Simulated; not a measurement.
# Which band structure is which?

CsSnBr₃ and CsPbBr₃ in one structure type (Pm3̄m), both from a PBE calculation by the program. They differ in one element alone, Sn and Pb, which stand in one column of the periodic table. Each panel has its zero at its own valence-band top.

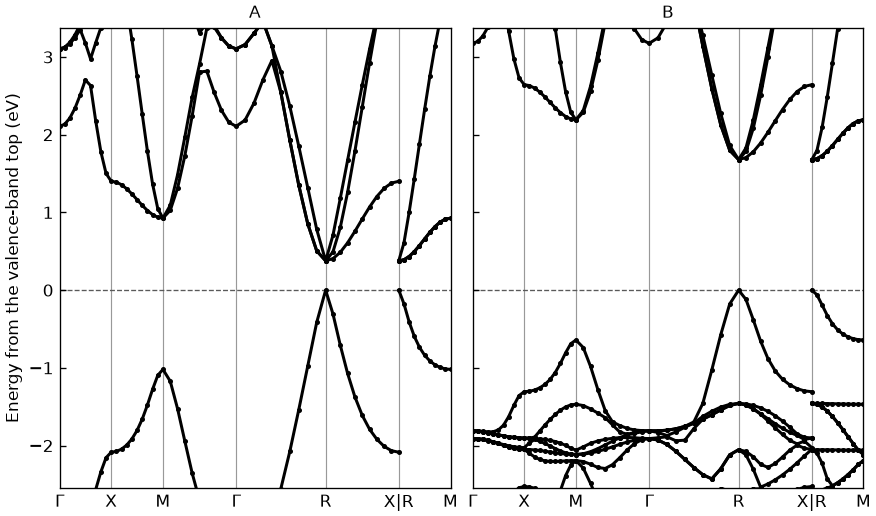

**Which panel shows which compound? The gap rises down the column in these runs.**

A is CsSnBr₃ and B is CsPbBr₃.

| compound | a (Å) | gap on the path (eV) | kind | valence top | conduction bottom |
| --- | --- | --- | --- | --- | --- |
| CsSnBr₃ | 5.80 | 0.38 | direct | R | R |
| CsPbBr₃ | 5.95 | 1.68 | direct | R | R |

Both gaps are direct on this path. Spin–orbit coupling is left out, which matters most for the heaviest of them.

Wall times of the underlying runs (SCF and bands, PBE, 5 atoms, k-mesh 4×4×4, cutoff 420 eV), on shared hosts:

| formula | hardware | wall time |
| --- | --- | --- |
| CsSnBr3 | 1 × NVIDIA H100 80GB HBM3 (shared by up to 6 runs) with 3 threads of AMD EPYC 7R13 (Zen 3) | 10 s |
| CsPbBr3 | 1 × NVIDIA GB200 (shared by up to 2 runs) with 16 threads of Arm Neoverse V2 | 4.3 s |
